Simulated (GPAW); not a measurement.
# MgS: electron bands

MgS (space group P6₃mc, No. 186), with a = 4.035 Å and c = 6.432 Å. The plot shows bands taken from an LDA calculation by GPAW (a plane-wave cutoff of 450 eV). Dots are the computed points. Zero is the top of the valence band.

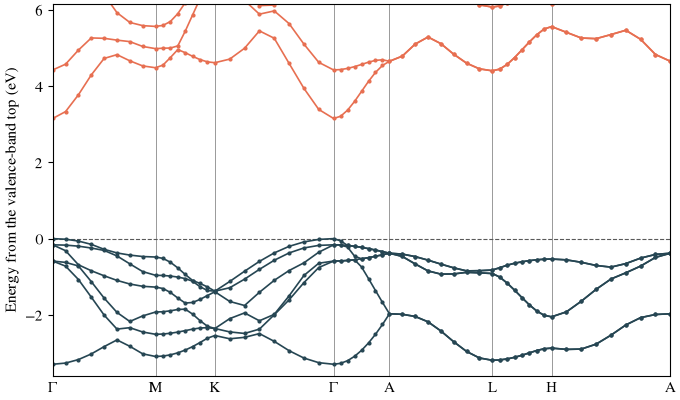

Both band edges lie at Γ on this path. The smallest gap on the path, 3.15 eV, is a vertical one to within 0.01 eV. The uppermost set of filled bands, six in number, spans 3.3 eV on these lines. LDA as a rule gives too small a gap, so the measured one is probably larger. MgS normally takes another structure (Fm3̄m).

```
point  highest filled (eV)  lowest empty (eV)  difference (eV)
    Γ                 0.00               3.15             3.15
    M                −0.48               4.48             4.97
    K                −1.38               4.62             6.00
    A                −0.38               4.65             5.04
    L                −0.82               4.40             5.23
    H                −0.54               5.56             6.10
```

Measured cost of this study's runs, whether or not they are used above (GPAW, LDA, MgS, 4 atoms, cutoff 450 eV), all on 4 MPI ranks of Arm Neoverse V2, shared host:

| run | k-mesh | wall time |
| --- | --- | --- |
| SCF | 6×6×4 | 5 s |
| bands | – | 11 s |

Each time is that of one step. Some steps read the files of earlier runs, which need not all be listed here.
